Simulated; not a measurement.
# The band structure of WTe₂

Two layers of WTe₂, a = 3.562 Å in the plane. The plot shows bands taken from a PBEsol calculation with spin–orbit coupling by the program (a plane-wave cutoff of 420 eV and 12 × 12 × 1 k-points). Zero is the top of the valence band.

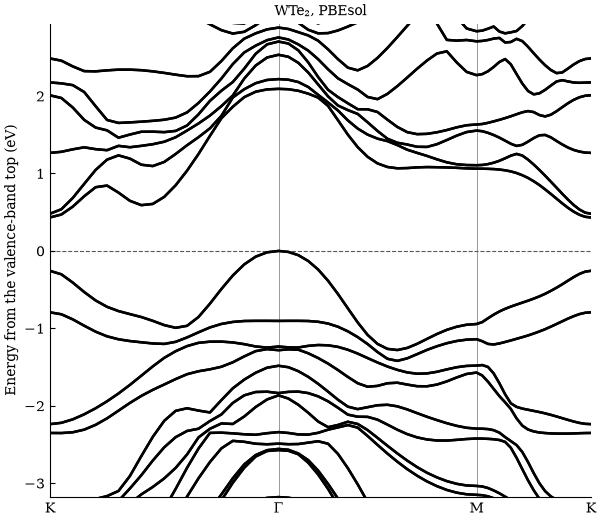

**Where on the path is the highest filled state?** At Γ.

**Where does the lowest empty state lie?** At K.

**Is the gap on this path direct, and how large is it?** Indirect, 0.43 eV; the smallest vertical gap is 0.69 eV.

Gaps from PBEsol tend to fall short of measured ones, often by a third or more.

Run time: 8.3 min on 2 threads of Arm Neoverse V1, shared host (SCF and bands, PBEsol, spin-orbit, Te2W, 6 atoms, k-mesh 12×12×1, cutoff 420 eV).
